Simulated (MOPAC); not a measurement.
**PM7 run of C4H10O (SMILES COC(C)C)**

What is the adiabatic ionisation energy of C4H10O at PM7? 

The calculation is run with MOPAC 23.2.5.

9 further runs of the same task are left out: 2 that didn't finish, 7 set aside as unsound or not needed.

**The experiment to reproduce.**

CRC Handbook of Chemistry and Physics quotes, for the gas at 298.15 K: heat of formation -60.2 kcal/mol.

The runs below are set against these values where they give the same quantity.

## 1. Starting point

C4H10O: 15 atoms, total charge 0, spin state singlet. SMILES: `COC(C)C`. All atoms were displaced at random from a relaxed shape. The run starts from this shape.

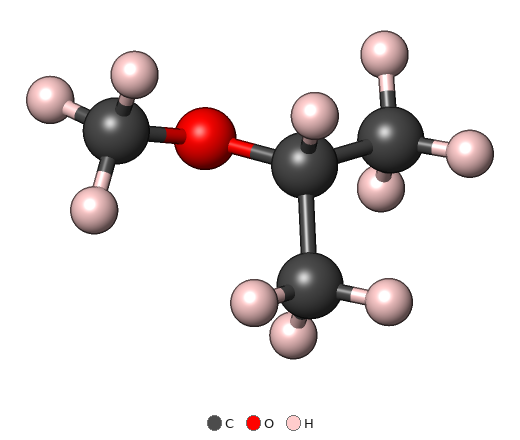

Viewed from a chosen angle; carbon dark grey, oxygen red, hydrogen pink.

## 2. A geometry optimisation at PM7

calc.mop reads:

```
PM7 GNORM=0.05 PRECISE DISP CYCLES=300 GRADIENTS EF AUX(PRECISION=6) T=10M THREADS=1
PM7 optimise

C     -1.599542    -0.284984     1.277180
O     -1.083777    -0.309729    -0.046761
C      0.156173     0.337045    -0.233723
C      1.336155    -0.486575     0.349999
C      0.340650     0.538029    -1.703293
H     -0.987225    -0.897701     1.965541
H     -1.646839     0.753380     1.659451
H     -2.596049    -0.699121     1.215202
H      0.130429     1.323186     0.303174
H      2.257458     0.034162     0.139776
H      1.336849    -1.468941    -0.074884
H      1.269549    -0.549873     1.415161
H      1.242004     1.078796    -1.925003
H      0.373940    -0.418191    -2.215827
H     -0.521825     1.093828    -2.117138
```

On the command line:

```sh
$ mopac calc.mop
```

calc.out:

```text
MOPAC v23.2.5
PM7 CALCULATION RESULTS

 *  PM7        - The PM7 Hamiltonian to be used
 *  PRECISE    - TIGHTER CRITERIA TO BE USED
 *  EF         - USE EF ROUTINE FOR MINIMUM SEARCH
 *  THREADS=1  - MULTI-THREADING NOT USED
 *  CYCLES=    - DO A MAXIMUM OF 300 STEPS
 *  GNORM      - EXIT WHEN GRADIENT NORM DROPS BELOW 0.050
 *  AUX        - OUTPUT AUXILIARY INFORMATION
 *  GRADIENTS  - ALL GRADIENTS TO BE PRINTED
 *  DISP       - PRINT DISPERSION AND HYDROGEN BOND ENERGIES
PM7 GNORM=0.05 PRECISE DISP CYCLES=300 GRADIENTS EF AUX(PRECISION=6) T=10M THREADS=1
 PM7 optimise

   ATOM   CHEMICAL          X               Y               Z
  NUMBER   SYMBOL      (ANGSTROMS)     (ANGSTROMS)     (ANGSTROMS)

     1       C         -1.59954200  *  -0.28498400  *   1.27718000  *
     2       O         -1.08377700  *  -0.30972900  *  -0.04676100  *
     3       C          0.15617300  *   0.33704500  *  -0.23372300  *
     4       C          1.33615500  *  -0.48657500  *   0.34999900  *
     5       C          0.34065000  *   0.53802900  *  -1.70329300  *
     6       H         -0.98722500  *  -0.89770100  *   1.96554100  *
     7       H         -1.64683900  *   0.75338000  *   1.65945100  *
     8       H         -2.59604900  *  -0.69912100  *   1.21520200  *
     9       H          0.13042900  *   1.32318600  *   0.30317400  *
    10       H          2.25745800  *   0.03416200  *   0.13977600  *
    11       H          1.33684900  *  -1.46894100  *  -0.07488400  *
    12       H          1.26954900  *  -0.54987300  *   1.41516100  *
    13       H          1.24200400  *   1.07879600  *  -1.92500300  *
    14       H          0.37394000  *  -0.41819100  *  -2.21582700  *
    15       H         -0.52182500  *   1.09382800  *  -2.11713800  *

          CARTESIAN COORDINATES

    NO.       ATOM           X           Y           Z

     1         C         -1.5995     -0.2850      1.2772
     2         O         -1.0838     -0.3097     -0.0468
     3         C          0.1562      0.3370     -0.2337
     4         C          1.3362     -0.4866      0.3500
     5         C          0.3407      0.5380     -1.7033
     6         H         -0.9872     -0.8977      1.9655
     7         H         -1.6468      0.7534      1.6595
     8         H         -2.5960     -0.6991      1.2152
     9         H          0.1304      1.3232      0.3032
    10         H          2.2575      0.0342      0.1398
    11         H          1.3368     -1.4689     -0.0749
    12         H          1.2695     -0.5499      1.4152
    13         H          1.2420      1.0788     -1.9250
    14         H          0.3739     -0.4182     -2.2158
    15         H         -0.5218      1.0938     -2.1171

           Empirical Formula: C4 H10 O  =    15 atoms

      MOLECULAR POINT GROUP   :   C1

      RHF CALCULATION, NO. OF DOUBLY OCCUPIED LEVELS = 16

          Geometry optimization using EF

          DIAGONAL MATRIX USED AS START HESSIAN

 CYCLE:     1 TIME:   0.004 TIME LEFT: 10.00M  GRAD.:    70.547 HEAT: -57.41687
 CYCLE:     2 TIME:   0.000 TIME LEFT: 10.00M  GRAD.:    74.222 HEAT: -57.49372
 CYCLE:     3 TIME:   0.004 TIME LEFT: 10.00M  GRAD.:    60.830 HEAT: -58.23323
 CYCLE:     4 TIME:   0.004 TIME LEFT: 10.00M  GRAD.:    23.950 HEAT: -59.51262
 CYCLE:     5 TIME:   0.000 TIME LEFT: 10.00M  GRAD.:    22.292 HEAT: -59.64654
 CYCLE:     6 TIME:   0.000 TIME LEFT: 10.00M  GRAD.:    16.486 HEAT: -59.75734
 CYCLE:     7 TIME:   0.004 TIME LEFT: 10.00M  GRAD.:     9.042 HEAT: -59.86799
 CYCLE:     8 TIME:   0.004 TIME LEFT: 10.00M  GRAD.:     6.664 HEAT: -59.91008
 CYCLE:     9 TIME:   0.000 TIME LEFT: 10.00M  GRAD.:     6.156 HEAT: -59.95964
 CYCLE:    10 TIME:   0.000 TIME LEFT: 10.00M  GRAD.:     5.277 HEAT: -60.01403
 CYCLE:    11 TIME:   0.004 TIME LEFT: 10.00M  GRAD.:     5.123 HEAT: -60.05482
 CYCLE:    12 TIME:   0.000 TIME LEFT: 10.00M  GRAD.:     4.233 HEAT: -60.07339
 CYCLE:    13 TIME:   0.000 TIME LEFT: 10.00M  GRAD.:     3.337 HEAT: -60.09128
 CYCLE:    14 TIME:   0.004 TIME LEFT: 10.00M  GRAD.:     3.091 HEAT: -60.10539
 CYCLE:    15 TIME:   0.000 TIME LEFT: 10.00M  GRAD.:     3.102 HEAT: -60.11445
 CYCLE:    16 TIME:   0.000 TIME LEFT: 10.00M  GRAD.:     2.162 HEAT: -60.12353
 CYCLE:    17 TIME:   0.000 TIME LEFT: 10.00M  GRAD.:     1.499 HEAT: -60.13127
 CYCLE:    18 TIME:   0.004 TIME LEFT: 10.00M  GRAD.:     1.248 HEAT: -60.13376
 CYCLE:    19 TIME:   0.000 TIME LEFT: 10.00M  GRAD.:     1.040 HEAT: -60.13651
 CYCLE:    20 TIME:   0.000 TIME LEFT: 10.00M  GRAD.:     0.960 HEAT: -60.13856
 CYCLE:    21 TIME:   0.004 TIME LEFT: 10.00M  GRAD.:     0.868 HEAT: -60.13997
 CYCLE:    22 TIME:   0.000 TIME LEFT: 10.00M  GRAD.:     0.901 HEAT: -60.14163
 CYCLE:    23 TIME:   0.000 TIME LEFT: 10.00M  GRAD.:     0.967 HEAT: -60.14272
 CYCLE:    24 TIME:   0.004 TIME LEFT: 10.00M  GRAD.:     0.717 HEAT: -60.14363
 CYCLE:    25 TIME:   0.000 TIME LEFT: 10.00M  GRAD.:     0.799 HEAT: -60.14495
 CYCLE:    26 TIME:   0.000 TIME LEFT: 10.00M  GRAD.:     1.046 HEAT: -60.14691
 CYCLE:    27 TIME:   0.004 TIME LEFT: 10.00M  GRAD.:     1.259 HEAT: -60.14984
 CYCLE:    28 TIME:   0.000 TIME LEFT: 10.00M  GRAD.:     1.330 HEAT: -60.15394
 CYCLE:    29 TIME:   0.000 TIME LEFT: 10.00M  GRAD.:     1.149 HEAT: -60.15675
 CYCLE:    30 TIME:   0.004 TIME LEFT: 10.00M  GRAD.:     1.676 HEAT: -60.16114
 CYCLE:    31 TIME:   0.000 TIME LEFT: 10.00M  GRAD.:     1.126 HEAT: -60.16346
 CYCLE:    32 TIME:   0.004 TIME LEFT: 10.00M  GRAD.:     0.687 HEAT: -60.16630
 CYCLE:    33 TIME:   0.000 TIME LEFT: 10.00M  GRAD.:     0.708 HEAT: -60.16808
 CYCLE:    34 TIME:   0.000 TIME LEFT: 10.00M  GRAD.:     0.955 HEAT: -60.17025
 CYCLE:    35 TIME:   0.004 TIME LEFT: 10.00M  GRAD.:     0.673 HEAT: -60.17155
 CYCLE:    36 TIME:   0.000 TIME LEFT: 10.00M  GRAD.:     0.617 HEAT: -60.17299
 CYCLE:    37 TIME:   0.000 TIME LEFT: 10.00M  GRAD.:     0.592 HEAT: -60.17427
 CYCLE:    38 TIME:   0.004 TIME LEFT: 10.00M  GRAD.:     0.521 HEAT: -60.17499
 CYCLE:    39 TIME:   0.000 TIME LEFT: 10.00M  GRAD.:     0.465 HEAT: -60.17554
 CYCLE:    40 TIME:   0.000 TIME LEFT: 10.00M  GRAD.:     0.435 HEAT: -60.17618
 CYCLE:    41 TIME:   0.004 TIME LEFT: 10.00M  GRAD.:     0.352 HEAT: -60.17648
 CYCLE:    42 TIME:   0.000 TIME LEFT: 10.00M  GRAD.:     0.252 HEAT: -60.17671
 CYCLE:    43 TIME:   0.000 TIME LEFT: 10.00M  GRAD.:     0.197 HEAT: -60.17679
 CYCLE:    44 TIME:   0.004 TIME LEFT: 10.00M  GRAD.:     0.270 HEAT: -60.17687
 CYCLE:    45 TIME:   0.000 TIME LEFT: 10.00M  GRAD.:     0.198 HEAT: -60.17697
 CYCLE:    46 TIME:   0.000 TIME LEFT: 10.00M  GRAD.:     0.267 HEAT: -60.17705
 CYCLE:    47 TIME:   0.004 TIME LEFT: 10.00M  GRAD.:     0.195 HEAT: -60.17719
 CYCLE:    48 TIME:   0.000 TIME LEFT: 10.00M  GRAD.:     0.872 HEAT: -60.17528
 CYCLE:    49 TIME:   0.000 TIME LEFT: 10.00M  GRAD.:     0.251 HEAT: -60.17757
 CYCLE:    50 TIME:   0.004 TIME LEFT: 10.00M  GRAD.:     0.173 HEAT: -60.17777
 CYCLE:    51 TIME:   0.000 TIME LEFT: 10.00M  GRAD.:     0.150 HEAT: -60.17817
 CYCLE:    52 TIME:   0.000 TIME LEFT: 10.00M  GRAD.:     0.147 HEAT: -60.17842
 CYCLE:    53 TIME:   0.004 TIME LEFT: 10.00M  GRAD.:     0.158 HEAT: -60.17854
 CYCLE:    54 TIME:   0.000 TIME LEFT: 10.00M  GRAD.:     0.143 HEAT: -60.17860
 CYCLE:    55 TIME:   0.000 TIME LEFT: 10.00M  GRAD.:     0.074 HEAT: -60.17860
 CYCLE:    56 TIME:   0.004 TIME LEFT: 10.00M  GRAD.:     0.059 HEAT: -60.17863
 CYCLE:    57 TIME:   0.000 TIME LEFT: 10.00M  GRAD.:     0.057 HEAT: -60.17866
 CYCLE:    58 TIME:   0.000 TIME LEFT: 10.00M  GRAD.:     0.370 HEAT: -60.17821
 CYCLE:    59 TIME:   0.004 TIME LEFT: 10.00M  GRAD.:     0.079 HEAT: -60.17867
 CYCLE:    60 TIME:   0.000 TIME LEFT: 10.00M  GRAD.:     0.056 HEAT: -60.17863
 CYCLE:    61 TIME:   0.000 TIME LEFT: 10.00M  GRAD.:     0.060 HEAT: -60.17867
 CYCLE:    62 TIME:   0.004 TIME LEFT: 10.00M  GRAD.:     0.942 HEAT: -60.17529
 CYCLE:    63 TIME:   0.000 TIME LEFT: 10.00M  GRAD.:     0.079 HEAT: -60.17870
 CYCLE:    64 TIME:   0.004 TIME LEFT: 10.00M  GRAD.:     0.082 HEAT: -60.17871
 CYCLE:    65 TIME:   0.000 TIME LEFT: 10.00M  GRAD.:     0.244 HEAT: -60.17882
 CYCLE:    66 TIME:   0.000 TIME LEFT: 10.00M  GRAD.:     0.430 HEAT: -60.17901
 CYCLE:    67 TIME:   0.004 TIME LEFT: 10.00M  GRAD.:     0.815 HEAT: -60.17924
 CYCLE:    68 TIME:   0.000 TIME LEFT: 10.00M  GRAD.:     0.185 HEAT: -60.17960
 CYCLE:    69 TIME:   0.000 TIME LEFT: 10.00M  GRAD.:     0.098 HEAT: -60.17976
 CYCLE:    70 TIME:   0.004 TIME LEFT: 10.00M  GRAD.:     0.066 HEAT: -60.17977
 CYCLE:    71 TIME:   0.000 TIME LEFT: 10.00M  GRAD.:     0.051 HEAT: -60.17978
 CYCLE:    72 TIME:   0.000 TIME LEFT: 10.00M  GRAD.:     0.043 HEAT: -60.17978

     GRADIENT =  0.04286 IS LESS THAN CUTOFF =  0.05000

 -------------------------------------------------------------------------------
 PM7 GNORM=0.05 PRECISE DISP CYCLES=300 GRADIENTS EF AUX(PRECISION=6) T=10M THREADS=1
 PM7 optimise

     GEOMETRY OPTIMISED USING EIGENVECTOR FOLLOWING (EF).
     SCF FIELD WAS ACHIEVED

                              PM7 CALCULATION

          FINAL HEAT OF FORMATION =        -60.17978 KCAL/MOL =    -251.79221 KJ/MOL

          TOTAL ENERGY            =     -21257.00402 KCAL/MOL = ELECTRONIC ENERGY + CORE-CORE REPULSION
          ENERGY OF ATOMS         =      21197.56619 KCAL/MOL
                              SUM =        -59.43783 KCAL/MOL
          DISPERSION ENERGY       =         -0.74195 KCAL/MOL
                              SUM =        -60.17978 KCAL/MOL = FINAL HEAT OF FORMATION

          TOTAL ENERGY            =       -921.79094 EV
          ELECTRONIC ENERGY       =      -3654.30097 EV
          CORE-CORE REPULSION     =       2732.51004 EV
          COSMO AREA              =        125.63 SQUARE ANGSTROMS
          COSMO VOLUME            =        113.49 CUBIC ANGSTROMS

          GRADIENT NORM           =          0.04286          =       0.01107 PER ATOM
          IONIZATION POTENTIAL    =          9.826247 EV
          HOMO LUMO ENERGIES (EV) =         -9.826  2.563
          NO. OF FILLED LEVELS    =         16
          MOLECULAR WEIGHT        =         74.1224         POINT GROUP:  C1

          MOLECULAR DIMENSIONS (Angstroms)

            Atom       Atom       Distance
            H    13    H     8     5.24851
            H    15    H    12     4.10607
            H    11    H     7     2.94937

          SCF CALCULATIONS        =         78

          WALL-CLOCK TIME         =      0.109 SECONDS
          COMPUTATION TIME        =      0.104 SECONDS

       FINAL  POINT  AND  DERIVATIVES

   PARAMETER     ATOM    TYPE            VALUE        GRADIENT
      1          1  C    CARTESIAN X    -1.581067      0.004496  KCAL/ANGSTROM
      2          1  C    CARTESIAN Y    -0.290049     -0.001017  KCAL/ANGSTROM
      3          1  C    CARTESIAN Z     1.259820     -0.010823  KCAL/ANGSTROM
      4          2  O    CARTESIAN X    -1.059337     -0.003224  KCAL/ANGSTROM
      5          2  O    CARTESIAN Y    -0.301756     -0.000064  KCAL/ANGSTROM
      6          2  O    CARTESIAN Z    -0.052338     -0.009101  KCAL/ANGSTROM
      7          3  C    CARTESIAN X     0.186244     -0.003580  KCAL/ANGSTROM
      8          3  C    CARTESIAN Y     0.374057     -0.004003  KCAL/ANGSTROM
      9          3  C    CARTESIAN Z    -0.195228      0.004330  KCAL/ANGSTROM
     10          4  C    CARTESIAN X     1.318699     -0.003995  KCAL/ANGSTROM
     11          4  C    CARTESIAN Y    -0.484565     -0.000185  KCAL/ANGSTROM
     12          4  C    CARTESIAN Z     0.371768     -0.000717  KCAL/ANGSTROM
     13          5  C    CARTESIAN X     0.312382      0.002570  KCAL/ANGSTROM
     14          5  C    CARTESIAN Y     0.547883      0.003038  KCAL/ANGSTROM
     15          5  C    CARTESIAN Z    -1.710909     -0.002922  KCAL/ANGSTROM
     16          6  H    CARTESIAN X    -0.934537      0.012666  KCAL/ANGSTROM
     17          6  H    CARTESIAN Y    -0.844781     -0.018895  KCAL/ANGSTROM
     18          6  H    CARTESIAN Z     1.946109      0.012859  KCAL/ANGSTROM
     19          7  H    CARTESIAN X    -1.739518     -0.002277  KCAL/ANGSTROM
     20          7  H    CARTESIAN Y     0.732997      0.012890  KCAL/ANGSTROM
     21          7  H    CARTESIAN Z     1.613870      0.010110  KCAL/ANGSTROM
     22          8  H    CARTESIAN X    -2.543302     -0.005878  KCAL/ANGSTROM
     23          8  H    CARTESIAN Y    -0.806105      0.003609  KCAL/ANGSTROM
     24          8  H    CARTESIAN Z     1.146439     -0.006342  KCAL/ANGSTROM
     25          9  H    CARTESIAN X     0.133320      0.003642  KCAL/ANGSTROM
     26          9  H    CARTESIAN Y     1.358940     -0.002922  KCAL/ANGSTROM
     27          9  H    CARTESIAN Z     0.317622     -0.001773  KCAL/ANGSTROM
     28         10  H    CARTESIAN X     2.298849     -0.005997  KCAL/ANGSTROM
     29         10  H    CARTESIAN Y    -0.104131     -0.006594  KCAL/ANGSTROM
     30         10  H    CARTESIAN Z     0.069030      0.002909  KCAL/ANGSTROM
     31         11  H    CARTESIAN X     1.234705     -0.000896  KCAL/ANGSTROM
     32         11  H    CARTESIAN Y    -1.518258      0.014270  KCAL/ANGSTROM
     33         11  H    CARTESIAN Z     0.012786      0.006795  KCAL/ANGSTROM
     34         12  H    CARTESIAN X     1.294814      0.004458  KCAL/ANGSTROM
     35         12  H    CARTESIAN Y    -0.516031      0.003598  KCAL/ANGSTROM
     36         12  H    CARTESIAN Z     1.465073     -0.003466  KCAL/ANGSTROM
     37         13  H    CARTESIAN X     1.230927     -0.000712  KCAL/ANGSTROM
     38         13  H    CARTESIAN Y     1.077588      0.002001  KCAL/ANGSTROM
     39         13  H    CARTESIAN Z    -1.976654      0.002092  KCAL/ANGSTROM
     40         14  H    CARTESIAN X     0.316200     -0.002328  KCAL/ANGSTROM
     41         14  H    CARTESIAN Y    -0.424901      0.000130  KCAL/ANGSTROM
     42         14  H    CARTESIAN Z    -2.218421     -0.000139  KCAL/ANGSTROM
     43         15  H    CARTESIAN X    -0.540285      0.001054  KCAL/ANGSTROM
     44         15  H    CARTESIAN Y     1.111204     -0.005857  KCAL/ANGSTROM
     45         15  H    CARTESIAN Z    -2.110001     -0.003811  KCAL/ANGSTROM

   ATOM   CHEMICAL          X               Y               Z
  NUMBER   SYMBOL      (ANGSTROMS)     (ANGSTROMS)     (ANGSTROMS)

     1       C         -1.58106712  *  -0.29004942  *   1.25982042  *
     2       O         -1.05933672  *  -0.30175632  *  -0.05233831  *
     3       C          0.18624390  *   0.37405742  *  -0.19522751  *
     4       C          1.31869925  *  -0.48456535  *   0.37176824  *
     5       C          0.31238212  *   0.54788318  *  -1.71090861  *
     6       H         -0.93453664  *  -0.84478140  *   1.94610909  *
     7       H         -1.73951779  *   0.73299681  *   1.61386985  *
     8       H         -2.54330234  *  -0.80610488  *   1.14643882  *
     9       H          0.13331975  *   1.35894017  *   0.31762160  *
    10       H          2.29884936  *  -0.10413092  *   0.06902984  *
    11       H          1.23470521  *  -1.51825793  *   0.01278610  *
    12       H          1.29481432  *  -0.51603097  *   1.46507257  *
    13       H          1.23092712  *   1.07758798  *  -1.97665433  *
    14       H          0.31619961  *  -0.42490149  *  -2.21842055  *
    15       H         -0.54028526  *   1.11120429  *  -2.11000108  *

                             CARTESIAN COORDINATES

   1    C       -1.581067122    -0.290049421     1.259820417
   2    O       -1.059336721    -0.301756324    -0.052338314
   3    C        0.186243900     0.374057419    -0.195227508
   4    C        1.318699249    -0.484565351     0.371768240
   5    C        0.312382115     0.547883178    -1.710908607
   6    H       -0.934536639    -0.844781400     1.946109093
   7    H       -1.739517789     0.732996809     1.613869855
   8    H       -2.543302337    -0.806104880     1.146438816
   9    H        0.133319755     1.358940166     0.317621601
  10    H        2.298849357    -0.104130921     0.069029839
  11    H        1.234705205    -1.518257929     0.012786103
  12    H        1.294814322    -0.516030968     1.465072574
  13    H        1.230927116     1.077587976    -1.976654335
  14    H        0.316199605    -0.424901494    -2.218420552
  15    H       -0.540285263     1.111204286    -2.110001085

           Empirical Formula: C4 H10 O  =    15 atoms

      MOLECULAR POINT GROUP   :   C1

                  EIGENVALUES
 -29.73531 -27.25937 -24.37549 -23.42197 -20.11039 -16.91395 -15.73411 -15.42930
 -14.37658 -13.67239 -13.43398 -13.14801 -12.24526 -11.98825 -11.41275  -9.82625
   2.56290   4.07397   4.29687   5.02966   5.54299   5.69654   5.73561   5.84535
   5.87798   5.94313   6.08233   6.43479   6.98467   7.10025

              NET ATOMIC CHARGES AND DIPOLE CONTRIBUTIONS

  ATOM NO.   TYPE          CHARGE      No. of ELECS.   s-Pop       p-Pop
    1          C          -0.197893        4.1979     1.07985     3.11805
    2          O          -0.399027        6.3990     1.88020     4.51882
    3          C           0.155108        3.8449     1.08218     2.76271
    4          C          -0.497516        4.4975     1.06068     3.43683
    5          C          -0.471250        4.4712     1.05789     3.41336
    6          H           0.119842        0.8802     0.88016
    7          H           0.117481        0.8825     0.88252
    8          H           0.143650        0.8563     0.85635
    9          H           0.108591        0.8914     0.89141
   10          H           0.149861        0.8501     0.85014
   11          H           0.161762        0.8382     0.83824
   12          H           0.145091        0.8549     0.85491
   13          H           0.147872        0.8521     0.85213
   14          H           0.159707        0.8403     0.84029
   15          H           0.156720        0.8433     0.84328
 DIPOLE           X         Y         Z       TOTAL
 POINT-CHG.     0.835     0.792     1.116     1.603
 HYBRID         0.023    -0.180    -0.102     0.209
 SUM            0.858     0.612     1.013     1.462

          ATOMIC ORBITAL ELECTRON POPULATIONS

     Atom    s        px        py        pz
    1  C   1.07985   1.08940   1.13383   0.89481
    2  O   1.88020   1.42076   1.79786   1.30021
    3  C   1.08218   0.81628   0.97991   0.96652
    4  C   1.06068   1.11390   1.16128   1.16165
    5  C   1.05789   1.17067   1.18719   1.05550
    6  H   0.88016
    7  H   0.88252
    8  H   0.85635
    9  H   0.89141
   10  H   0.85014
   11  H   0.83824
   12  H   0.85491
   13  H   0.85213
   14  H   0.84029
   15  H   0.84328

 *                    *
 * JOB ENDED NORMALLY *
 *                    *

 TOTAL JOB TIME:             0.11 SECONDS

 == MOPAC DONE ==
```

Wall time 0.14 s (1 thread of Intel Xeon 6975P-C (Granite Rapids), shared host).

The path in brief:

| step | energy from the first frame kept (eV) | largest force (eV/Å) |
| --- | --- | --- |
| 0 | 0.0000 | 1.9059 |
| 3 | -0.0909 | 0.5657 |
| 6 | -0.1063 | 0.1837 |
| 9 | -0.1126 | 0.1298 |
| 12 | -0.1160 | 0.0794 |
| 15 | -0.1174 | 0.0478 |
| 18 | -0.1179 | 0.0221 |
| 21 | -0.1182 | 0.0179 |
| 24 | -0.1183 | 0.0142 |
| 27 | -0.1187 | 0.0284 |
| 30 | -0.1191 | 0.0185 |
| 33 | -0.1194 | 0.0195 |
| 36 | -0.1196 | 0.0108 |
| 39 | -0.1197 | 0.0099 |
| 42 | -0.1197 | 0.0045 |
| 45 | -0.1197 | 0.0050 |
| 48 | -0.1197 | 0.0049 |
| 51 | -0.1198 | 0.0022 |
| 54 | -0.1198 | 0.0014 |
| 57 | -0.1197 | 0.0083 |
| 60 | -0.1198 | 0.0013 |
| 63 | -0.1198 | 0.0019 |
| 66 | -0.1198 | 0.0173 |
| 69 | -0.1198 | 0.0012 |
| 71 | -0.1198 | 0.0011 |

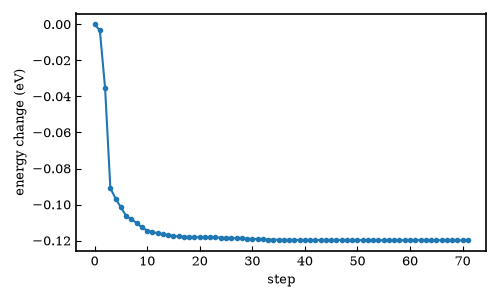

Energy along the run.

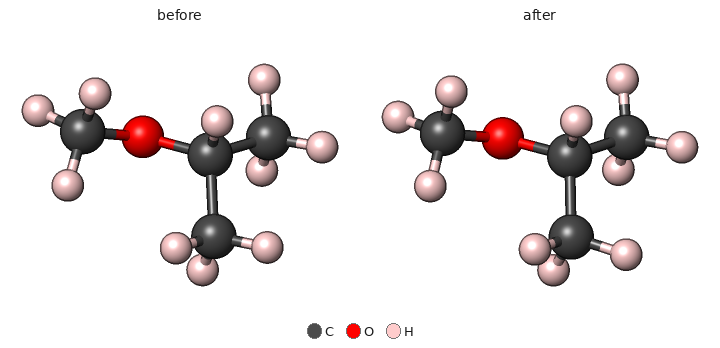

Before and after, at one scale.

After the run. Bond lengths: C1–O2 1.412 Å, O2–C3 1.424 Å, C3–C4 1.530 Å, C3–C5 1.531 Å, C1–H6 1.094 Å, C1–H7 1.094 Å, C1–H8 1.098 Å, C3–H9 1.112 Å, C4–H10 1.094 Å, C4–H11 1.097 Å, C4–H12 1.094 Å, C5–H13 1.093 Å, C5–H14 1.097 Å, C5–H15 1.097 Å. Some angles: C1–O2–C3 114.4°, O2–C3–C4 110.1°, O2–C3–C5 103.0°, C4–C3–C5 111.7°, O2–C1–H6 111.1°, O2–C1–H7 111.2°, O2–C1–H8 102.9°, O2–C3–H9 109.4°, C4–C3–H9 111.2°, C5–C3–H9 111.1°.

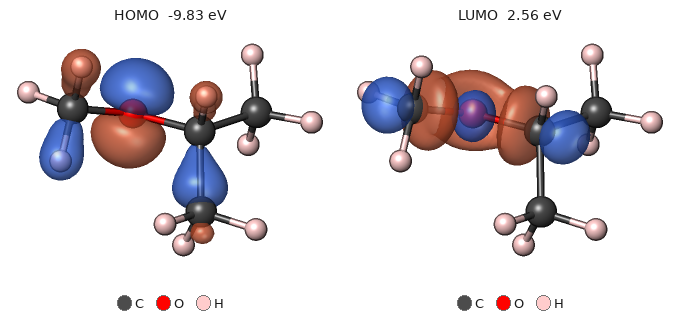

Frontier orbitals of this run, surfaces at ±0.2 Å^-3/2.

(Part 1 of 2 ends here.)
